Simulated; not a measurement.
**Single-point calculation, with input and output: Sr$_{8}$H$_{11}$I$_{4}$ (charge +1)**

- system: Sr$_{8}$H$_{11}$I$_{4}$ (defect cell, 23 atoms in the cell, total charge +1)
- method: DFT, PBEsol, plane waves, PAW, no spin polarisation

The structure derives from a Materials Project entry. Figures and captions count atoms from 1; the log counts them from 0 in places.

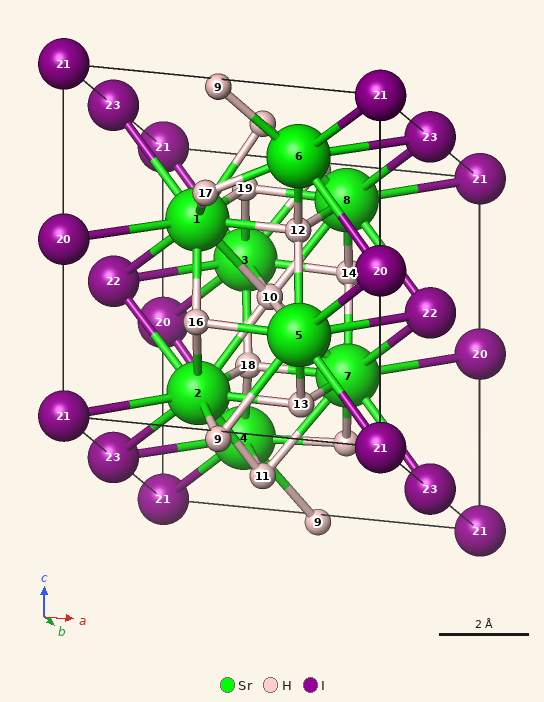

*The structure as given in the input (ball-and-stick view of the cell of the calculation, seen at an oblique angle; atoms are numbered from 1 in the order of the input).*

### Key numbers

| quantity | value |
| --- | --- |
| outcome | converged |
| electrons treated | 158 |
| free energy | −57868.1447 eV |
| Fermi energy | 7.726 eV |
| gap on the k-point mesh | 2.83 eV |
| pressure | 2.11 GPa |
| largest force (length of the vector) | 0.185 eV/Å |
| hardware | 4 threads of AMD EPYC (Zen 3), 189 GiB of memory available, shared host |
| wall time | 66 s (CPU time 3.2 min) |
| peak memory | 1.5 GiB |

### Remarks

Settings chosen away from the usual ones: scf.mixing.preconditioner set to resta; scf.n_extra_bands set to 32.

### The input
```yaml
crystal:
  lattice:
    - [0.0, 0.0, -7.5247496071]
    - [4.1747609396, 7.2308980567, 0.0]
    - [4.1747609395, -7.2308980568, 0.0]
  atoms:
    - { symbol: Sr, position: [0.3162036703, 0.3417585151, 0.6662330613] }
    - { symbol: Sr, position: [0.32124485, 0.3364307975, 0.172861595] }
    - { symbol: Sr, position: [0.3162036703, 0.8244745462, 0.6662330613] }
    - { symbol: Sr, position: [0.3090963982, 0.8306694746, 0.1613389491] }
    - { symbol: Sr, position: [0.6908432393, 0.1716845362, 0.3318464799] }
    - { symbol: Sr, position: [0.6897386836, 0.1693305254, 0.8386610509] }
    - { symbol: Sr, position: [0.6908432393, 0.6601619437, 0.3318464799] }
    - { symbol: Sr, position: [0.6858020596, 0.6654896613, 0.8309793226] }
    - { symbol: H, position: [0.4841416671, 0.0180788999, -0.0180788999] }
    - { symbol: H, position: [0.4951967458, 0.5, 0.5] }
    - { symbol: H, position: [0.4841416671, 0.4638422001, -0.0180788999] }
    - { symbol: H, position: [0.6395638121, 0.3242660999, 0.6604140471] }
    - { symbol: H, position: [0.6460753849, 0.3344793353, 0.1689586705] }
    - { symbol: H, position: [0.6395638121, 0.8361479472, 0.6604140471] }
    - { symbol: H, position: [0.6306448811, 0.838439951, 0.176879902] }
    - { symbol: H, position: [0.3709175602, 0.1572750771, 0.3362974651] }
    - { symbol: H, position: [0.4190328299, 0.0963056156, 0.6926112312] }
    - { symbol: H, position: [0.3709175602, 0.679022388, 0.3362974651] }
    - { symbol: H, position: [0.3644059874, 0.6688091526, 0.8376183052] }
    - { symbol: I, position: [1.0017708455, 0.0007140127, 0.5014280254] }
    - { symbol: I, position: [1.0017708455, 0.0007140127, -0.0007140127] }
    - { symbol: I, position: [1.0021401327, 0.5, 0.5] }
    - { symbol: I, position: [1.0017708455, 0.4985719746, -0.0007140127] }
total_charge: 1
basis:
  ecutwfc: 420
kpoints:
  mp_grid: { grid: [4, 3, 3] }
hamiltonian:
  xc: pbesol
scf:
  occupations: { method: gaussian, width: 0.05 }
  mixing: { preconditioner: resta }
  n_extra_bands: 32
output:
  forces: true
  eigenvalues: true
  stress: true
```

Run as:
```bash
dft run input.yaml --threads 4 --pin off --max-ram 9216MiB --backend cpu --events-out ev --progress --plain --runs-dir out
```

### Output
```
scf.n_extra_bands = 32 over 79 filled bands (N_el = 158.0): the run solves 111 bands
Engine: dft, x86_64-unknown-linux-gnu
Pseudopotentials: kind: paw
Pseudopotential: Sr, paw, valence charge 10, recommended cutoff 420 eV (normal), Sr.paw
Pseudopotential: H, paw, valence charge 1, recommended cutoff 420 eV (normal), H.paw
Pseudopotential: I, paw, valence charge 17, recommended cutoff 420 eV (normal), I.paw
Functional definition: PBEsol
  exchange = pbesol_x
  correlation = pbesol_c
Crystal: 23 atoms, lattice volume = 454.303 Å³
Basis set: ecut = 420 eV, 8857 PW (Γ), exchange–correlation on 108×120×120 points (8 copies of the dense FFT grid, shifted against one another)
Bands: 111, of which v1, the nominal top of the filled ones, is band 79 counted from 1 (78 counted from 0)
Symmetry: 2 space group operations
Space group: Cm (ITA 8), of the structure as read, at distance tolerance 7.7e-5 Å
k-points: 14 of 36 (time reversal used)
Non-local potential: Sr, projectors of the file, l = 0: 3, l = 1: 2, l = 2: 2
Non-local potential: H, projectors of the file, l = 0: 2, l = 1: 1
Non-local potential: I, projectors of the file, l = 0: 2, l = 1: 2, l = 2: 2, l = 3: 2
PAW form: soft (Blöchl's): semilocal exchange-correlation on the pseudo side does not see the compensation charge
PAW frozen core: Sr, regenerated for the run's functional, and the local potential with it (the file was generated under x = pbe(κ = 0.804, μ = 0.2195149727645171), c = pbe(β = 0.06672455060314922))
PAW frozen core: I, regenerated for the run's functional, and the local potential with it (the file was generated under x = pbe(κ = 0.804, μ = 0.2195149727645171), c = pbe(β = 0.06672455060314922))
PAW one-centre angular grid: Sr, 110 points (default); XC on 64 Gauss nodes
PAW one-centre angular grid: H, 110 points (default); XC on 64 Gauss nodes
PAW one-centre angular grid: I, 590 points (default); XC on 64 Gauss nodes
Initial density: superposition of atomic densities (neutral atoms scaled as one to the charged cell's electrons: chi_scale 0, normalization atom), corrected by the library's trained network
Initial wavefunctions: pseudopotential atomic-orbital guess
Functional: x = pbesol(κ = 0.804, μ = 0.12345679012345678), c = pbesol(β = 0.046)
SCF iter   1: F=—  HF=-57868.557346 eV  |F-HF|=—  |Δ(HF+E_count)|=         —  Δρ=1.18e-2  dr2=1.02e0  ethr=1.77e-3  ⟨swp⟩=13.4  Hψ=10025  notcnv=0  defer=108
preconditioner: resta → Resta (q_TF=auto, 2.288 Å⁻¹)  ε∞=2.5, the Penn estimate 2.4618588469976865  [insulator: Δε(μ)=2.616 eV  Ē_g=14.552 eV  σ=0.050 eV  W_gap=1.00  ℏωp=17.6 eV]
SCF iter   2: F=—  HF=-57868.190444 eV  |F-HF|=—  |Δ(HF+E_count)|=   3.67e-1  Δρ=3.89e-3  dr2=1.16e-1  ethr=6.46e-4  ⟨swp⟩=3.0  Hψ=2272  notcnv=0  defer=377
SCF iter   3: F=—  HF=-57868.144139 eV  |F-HF|=—  |Δ(HF+E_count)|=   4.63e-2  Δρ=8.39e-4  dr2=2.96e-3  ethr=7.37e-5  ⟨swp⟩=3.1  Hψ=2184  notcnv=0  defer=377
SCF iter   4: F=—  HF=-57868.144947 eV  |F-HF|=—  |Δ(HF+E_count)|=   8.08e-4  Δρ=2.07e-4  dr2=2.38e-4  ethr=1.88e-6  ⟨swp⟩=2.6  Hψ=2289  notcnv=0  defer=377
SCF iter   5: F=—  HF=-57868.145039 eV  |F-HF|=—  |Δ(HF+E_count)|=   9.20e-5  Δρ=4.77e-5  dr2=1.51e-5  ethr=1.50e-7  ⟨swp⟩=2.1  Hψ=1664  notcnv=0  defer=377
SCF iter   6: F=—  HF=-57868.144735 eV  |F-HF|=—  |Δ(HF+E_count)|=   3.03e-4  Δρ=1.37e-5  dr2=1.41e-6  ethr=9.57e-9  ⟨swp⟩=2.1  Hψ=2354  notcnv=0  defer=377
SCF iter   7: F=—  HF=-57868.144736 eV  |F-HF|=—  |Δ(HF+E_count)|=   1.72e-7  Δρ=5.56e-6  dr2=2.32e-7  ethr=8.90e-10  ⟨swp⟩=2.0  Hψ=2283  notcnv=0  defer=377
SCF iter   8: F=-57868.144736 eV  HF=-57868.144736 eV  |F-HF|=3.93e-9  |Δ(HF+E_count)|=   3.54e-8  Δρ=1.69e-6  dr2=1.98e-8  ethr=6.33e-11  ⟨swp⟩=17.5  Hψ=11011  notcnv=0
SCF 1 converged in 8 iterations: F = -57868.144736 eV  dr2 = 1.98e-8
  greatest PAW one-centre occupation: 0.999 electrons in one spin orbital (limit 2), on the I atom at site 21 (counted from 0), in its partial waves of l = 2
SCF converged after 8 iterations
Free energy (F): -57868.144736 eV
Harris-Foulkes:  -57868.144736 eV  (|F-HF|=3.93e-9)
Internal energy: -57868.144736 eV  (E = F + TS)
E sigma→0 (E₀):  -57868.144736 eV
Fermi energy:    7.725875 eV
--- Per-component energies (eV) ---
  E_band       = -2254.768070
  E_kinetic    = 2860.163258
  E_local      = -13512.235980  (includes V_loc(G=0)·N_el)
  E_nonlocal   = 1286.098414
  E_hartree    = 5526.654280
  E_xc         = -1976.138735
  E_vxc        = -1929.033473  (∫ρ·V_xc dr)
  E_paw        = -40110.015489  (= ΣΔE_a)
  E_vpaw       = -2013.048954  (= ΣTr[D̂ρ^β])
  E_aug_tail   = -0.012183  (compensation charges beyond the density's cutoff)
  E_ewald      = -11945.381648
  E_core_change = 2.723348  (= ΣΔE_core)
  E_smearing   = -0.000000  (= −TS)
  E_closure    = -0.000000  (closes the sum)
  E_deformation_potential = 14.250569  (in the stress; not in F)
  Σ components = -57868.144736   (vs F -57868.144736, Δ=0.00e0)
--- Forces (eV/Å), atoms counted from 1 ---
  atom   1  Sr     0.10102990     0.13698270     0.04376540
  atom   2  Sr     0.06240294    -0.03602835    -0.04938622
  atom   3  Sr    -0.06811555    -0.15598581     0.04376540
  atom   4  Sr    -0.14243208     0.08223320     0.08439851
  atom   5  Sr     0.01229135     0.14076043    -0.05959451
  atom   6  Sr     0.07761395    -0.04481044    -0.09956997
  atom   7  Sr    -0.11575643    -0.08102484    -0.05959451
  atom   8  Sr    -0.04956588     0.02861688     0.05698489
  atom   9  H      0.04233939    -0.06755652    -0.00657050
  atom  10  H     -0.02814279     0.01624825     0.00730536
  atom  11  H      0.07967536    -0.00288872    -0.00657050
  atom  12  H      0.00533547     0.05665688    -0.04326457
  atom  13  H      0.01625927    -0.00938730    -0.00480513
  atom  14  H     -0.04639856    -0.03294910    -0.04326457
  atom  15  H      0.00588264    -0.00339634     0.01087726
  atom  16  H      0.00259640    -0.03707338    -0.01085076
  atom  17  H      0.01772049    -0.01023093     0.13957726
  atom  18  H      0.03340469     0.01628814    -0.01085076
  atom  19  H      0.03291297    -0.01900231    -0.01785567
  atom  20  I     -0.02764065     0.01595834     0.05714620
  atom  21  I      0.00689304    -0.00042050    -0.02648403
  atom  22  I     -0.02212888     0.01277612     0.02113273
  atom  23  I      0.00381069    -0.00575930    -0.02648403
  max |Σ_I F_I| component: 1.93e-4 eV/Å
--- Stress (GPa, compression-positive) ---
        2.063386       0.007295      -0.025767
        0.007295       2.071809       0.014876
       -0.025767       0.014876       2.202292
  P = ⅓ Tr σ = 2.1125 GPa (21.125 kbar)
--- Band table (eV; the first three rows and the last of 14) ---
  k-point 0: bands = ["-38.1344", "-38.1307", "-38.1284", "-38.1261", "-38.1259", "-38.1222", "-38.1220", "-38.1207", "-38.1207", "-38.0980", "-38.0973", "-38.0926", "-38.0923", "-38.0915", "-38.0911", "-37.9688", "-37.9662", "-37.9643", "-37.9397", "-37.9397", "-27.4681", "-27.4471", "-27.3111", "-27.2949", "-27.2942", "-27.0069", "-26.9969", "-26.9367", "-9.7492", "-9.6908", "-9.6599", "-9.6536", "-9.6295", "-9.5918", "-9.5695", "-9.4175", "-9.3972", "-9.3722", "-9.3608", "-9.3558", "-9.3364", "-9.3348", "-9.2698", "-9.2466", "-9.1412", "-9.1323", "-9.0941", "-9.0733", "-9.0448", "-9.0182", "-8.9908", "-8.9577", "-6.0752", "-5.7581", "-5.7505", "-5.6268", "2.6018", "2.6623", "2.6668", "2.7736", "2.8486", "3.5948", "3.6366", "3.7512", "4.5760", "4.6168", "4.6410", "4.6785", "4.7090", "4.8263", "4.9013", "4.9381", "4.9553", "5.0654", "5.1038", "5.2168", "5.2212", "5.4170", "6.1670", "9.6191", "10.1113", "10.2388", "10.3336", "10.4341", "10.5607", "10.6492", "10.6985", "10.7631", "10.8910", "10.9004", "10.9720", "10.9773", "10.9804", "11.0347", "11.1289", "11.1994", "11.3006", "11.7903", "11.7996", "11.8136", "12.1540", "12.2940", "12.3616", "12.3792", "12.4065", "12.4665", "12.6534", "12.8797", "13.4019", "13.7158", "13.7567"]
  k-point 1: bands = ["-38.1344", "-38.1307", "-38.1284", "-38.1261", "-38.1259", "-38.1222", "-38.1220", "-38.1207", "-38.1207", "-38.0980", "-38.0972", "-38.0926", "-38.0923", "-38.0915", "-38.0911", "-37.9688", "-37.9662", "-37.9643", "-37.9397", "-37.9397", "-27.4680", "-27.4469", "-27.3113", "-27.2949", "-27.2941", "-27.0071", "-26.9969", "-26.9367", "-9.7276", "-9.6743", "-9.6417", "-9.6225", "-9.6069", "-9.5679", "-9.5559", "-9.4377", "-9.4250", "-9.3868", "-9.3762", "-9.3741", "-9.3310", "-9.3229", "-9.2808", "-9.2688", "-9.1395", "-9.1353", "-9.1144", "-9.0944", "-9.0462", "-9.0263", "-8.9957", "-8.9585", "-5.9894", "-5.8239", "-5.7530", "-5.6451", "2.8458", "2.8997", "2.9331", "2.9797", "3.0840", "3.4866", "3.6722", "3.7656", "4.1219", "4.1495", "4.1923", "4.5286", "4.5492", "4.7431", "4.7686", "4.9035", "5.0096", "5.0142", "5.0538", "5.2863", "5.3480", "5.6646", "6.1626", "9.2535", "9.8904", "10.0067", "10.5037", "10.6227", "10.6426", "10.7073", "10.7407", "10.7497", "10.7960", "10.9683", "10.9761", "11.0679", "11.1559", "11.2598", "11.3570", "11.5515", "11.5828", "11.7341", "11.8627", "11.8813", "11.9920", "12.0382", "12.3737", "12.5120", "12.7296", "12.9920", "13.1447", "13.1560", "13.3309", "13.3737", "13.4723"]
  k-point 2: bands = ["-38.1344", "-38.1307", "-38.1284", "-38.1260", "-38.1259", "-38.1222", "-38.1221", "-38.1207", "-38.1207", "-38.0980", "-38.0973", "-38.0925", "-38.0924", "-38.0914", "-38.0912", "-37.9688", "-37.9662", "-37.9643", "-37.9397", "-37.9397", "-27.4679", "-27.4470", "-27.3103", "-27.2983", "-27.2917", "-27.0046", "-26.9994", "-26.9366", "-9.7233", "-9.6796", "-9.6391", "-9.6204", "-9.6033", "-9.5707", "-9.5471", "-9.4771", "-9.4295", "-9.3900", "-9.3713", "-9.3527", "-9.3218", "-9.3102", "-9.3072", "-9.2387", "-9.1646", "-9.1282", "-9.1033", "-9.0844", "-9.0530", "-9.0407", "-8.9906", "-8.9647", "-5.9896", "-5.8191", "-5.7588", "-5.6435", "2.8404", "2.8969", "2.9265", "3.0070", "3.0877", "3.5138", "3.6544", "3.7557", "4.1117", "4.1494", "4.2299", "4.5171", "4.5416", "4.7367", "4.7797", "4.9035", "4.9781", "5.0387", "5.0585", "5.1965", "5.4666", "5.5706", "6.1939", "9.2419", "9.9417", "10.0392", "10.4859", "10.5580", "10.6568", "10.6696", "10.7409", "10.7540", "10.8124", "10.9315", "11.0021", "11.0267", "11.0793", "11.2671", "11.3591", "11.5443", "11.5854", "11.7108", "11.8621", "11.9195", "12.0064", "12.0345", "12.3583", "12.4384", "12.8783", "13.0008", "13.1002", "13.2089", "13.3437", "13.4064", "13.4486"]
  k-point 13: bands = ["-38.1344", "-38.1307", "-38.1283", "-38.1260", "-38.1259", "-38.1222", "-38.1221", "-38.1207", "-38.1207", "-38.0980", "-38.0973", "-38.0925", "-38.0924", "-38.0914", "-38.0912", "-37.9688", "-37.9662", "-37.9643", "-37.9397", "-37.9397", "-27.4678", "-27.4469", "-27.3102", "-27.2983", "-27.2920", "-27.0047", "-26.9994", "-26.9367", "-9.6987", "-9.6663", "-9.6232", "-9.6155", "-9.6003", "-9.5616", "-9.5435", "-9.4950", "-9.4365", "-9.3957", "-9.3844", "-9.3448", "-9.3248", "-9.3124", "-9.3057", "-9.2555", "-9.1706", "-9.1324", "-9.1034", "-9.0980", "-9.0553", "-9.0424", "-8.9924", "-8.9679", "-5.8852", "-5.8777", "-5.7999", "-5.6364", "2.7880", "2.8481", "3.0029", "3.3492", "3.3554", "3.5789", "3.5951", "3.6028", "3.7664", "4.3319", "4.3646", "4.4661", "4.6838", "4.6964", "4.7034", "4.8180", "4.8573", "4.9216", "4.9502", "5.1895", "5.4053", "5.7740", "5.8832", "9.1395", "9.5717", "9.6945", "9.8804", "10.6833", "10.7697", "10.7857", "10.8711", "10.9079", "11.0294", "11.0962", "11.1170", "11.1651", "11.2090", "11.2996", "11.3359", "11.4934", "11.5732", "11.6762", "11.9616", "12.1176", "12.1307", "12.1604", "12.1699", "12.5707", "12.5806", "12.7602", "12.8459", "12.9041", "12.9270", "13.2983", "13.3527"]
```

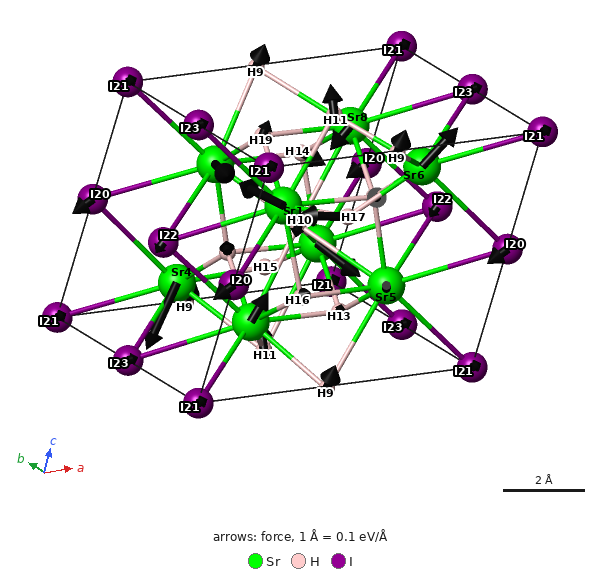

*Forces on the atoms as black arrows (ball-and-stick view of the cell of the calculation, seen slightly off an axis; atoms are numbered from 1 in the order of the input); the smallest are left out.*

The largest act on Sr4 (0.18 eV/Å); Sr1, Sr3 (0.18 eV/Å); Sr5, Sr7 (0.15 eV/Å); H17 (0.14 eV/Å), among others. The geometry is not a stationary point of this energy.
